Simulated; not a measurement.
Single-point calculation of CH₄O

- system: CH₄O
- method: RKS wB97X-V/def2-TZVPPD

The geometry is one partner of a complex, in the basis of both. The input adds 4 ghost centres (basis functions without nuclei or electrons, not drawn) at the places of a partner molecule, so the energy is that in the basis of the pair. The geometry comes from this level: PBE0-D4/def2-TZVP.

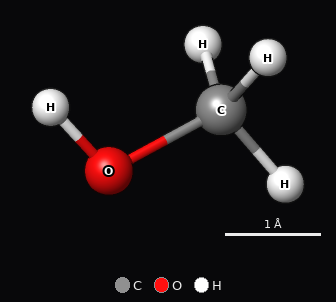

The structure (ball-and-stick view, seen at a tilt). Bond lengths as drawn: C–H 1.09 to 1.10 Å, C–O 1.42 Å and H–O 0.96 Å.

**Key numbers**

```csv
quantity,value
outcome,converged
total energy,−3149.2918 eV
SCF solution under orbital rotations,stable
hardware,"4 threads of Arm Neoverse V2, 23 GiB of memory available, shared host"
wall time,3.4 s (CPU time 13 s)
peak memory,0.52 GiB
```

**The input**
```yaml
crystal:
  periodic: [false, false, false]
  atoms:
    - {symbol: C, position_ang: [0.505398, -0.067089, -1.412330]}
    - {symbol: O, position_ang: [-0.859985, 0.009057, -1.048162]}
    - {symbol: H, position_ang: [1.081564, -0.063563, -0.487335]}
    - {symbol: H, position_ang: [0.816431, 0.791153, -2.019477]}
    - {symbol: H, position_ang: [0.732889, -0.988864, -1.960559]}
    - {symbol: H, position_ang: [-1.391112, 0.009441, -1.846764]}
basis:
  gaussian:
    orbitals: "def2-TZVPPD.json"
    ghost_atoms:
      - {symbol: C, position_ang: [-0.231870, 0.077909, 2.192014]}
      - {symbol: O, position_ang: [0.961300, 0.019751, 2.084496]}
      - {symbol: H, position_ang: [-0.897134, 0.082935, 1.309831]}
      - {symbol: H, position_ang: [-0.717380, 0.129269, 3.188387]}
hamiltonian: {xc: {name: wB97X-V}}
```

Run as:
```bash
dft run in.yaml --threads 4 --pin off --events-out ev --progress --plain --max-ram 9574MiB
```

**Log**
```
Functional definition: wB97X-V
  name "wB97X-V"
  cite "Mardirossian & Head-Gordon, Phys. Chem. Chem. Phys. 16, 9904 (2014) doi:10.1039/C3CP54374A"
  cite "Becke, J. Chem. Phys. 107, 8554 (1997) doi:10.1063/1.475007"
  cite "Vydrov & Van Voorhis, J. Chem. Phys. 133, 244103 (2010) doi:10.1063/1.3521275"
  parameter omega = 0.3/bohr
  parameter cx = 0.167
  parameter cx1 = 0.603
  parameter cx2 = 1.194
  parameter css0 = 0.556
  parameter css1 = -0.257
  parameter cos0 = 1.219
  parameter cos1 = -1.850
  parameter b = 6.0
  parameter c = 0.01
  exchange = spin_sum(e_x_unif_sr(omega)*poly(b97_u_x, 1 - cx, cx1, cx2)) + cx*exact_x_sr(omega) + exact_x_lr(omega)
  correlation = spin_sum(e_c_pw_same_spin*poly(b97_u_same, css0, css1))
      + integral(e_c_pw_opposite_spin*poly(b97_u_opposite, cos0, cos1)) + vv10(b, c)
1036 factors; their error is unknown
352 factors; integrals over basis functions are off by at most 3.6e-5 eV
mean field evaluation 1: about -3146.5536 eV, gradient 4.0e1 eV
mean field evaluation 2: about -3146.7916 eV, gradient 4.0e1 eV
mean field evaluation 4: about -3149.2955 eV, gradient 1.2e0 eV
mean field evaluation 8: about -3149.2916 eV, gradient 4.7e-1 eV
mean field -3149.29179569 eV, -115.7343388249 hartree, gradient 3.4e-5 eV, S^2 0.000000; 0 other end points of the search recorded, 0 dependent functions left out
reference -3149.29179372 eV, -115.7343387526 hartree; 9, 9 occupied and 247, 247 virtual orbitals, 1036 factors
Total energy: -3149.29179372 eV, -115.7343387526 hartree
```
